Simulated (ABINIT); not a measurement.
# Electron bands of RbBH₄

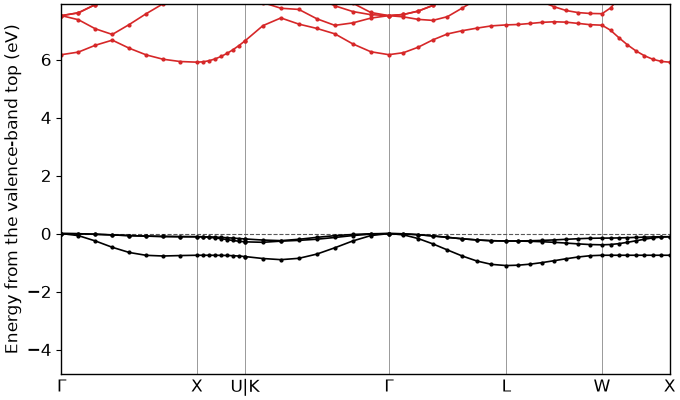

RbBH₄, cubic, space group F4̄3m (No. 216); a = 6.906 Å. The plot shows bands calculated in ABINIT with the PBEsol functional (a plane-wave cutoff of 925 eV). Dots are the computed points. Zero is the top of the valence band.

On the lines shown, the highest filled state is at Γ, the lowest empty one at X. The gap between them is 5.91 eV and indirect; the smallest vertical gap is 6.02 eV, at X. The uppermost set of filled bands, three in number, spans 1.1 eV on these lines. Gaps from PBEsol tend to fall short of measured ones, often by a third or more. Whether RbBH₄ takes this structure at room conditions isn't tested here.

Measured cost of this study's runs, whether or not they are used above (ABINIT, PBEsol, RbBH4, 6 atoms, cutoff 34 Ha), all on 1 thread of Intel Xeon 6975P-C (Granite Rapids), shared host:

| run | k-mesh | wall time |
| --- | --- | --- |
| SCF | 6×6×6 | 36 s |
| bands | – | 50 s |

Each time is that of one step. Some steps read the files of earlier runs, which need not all be listed here.
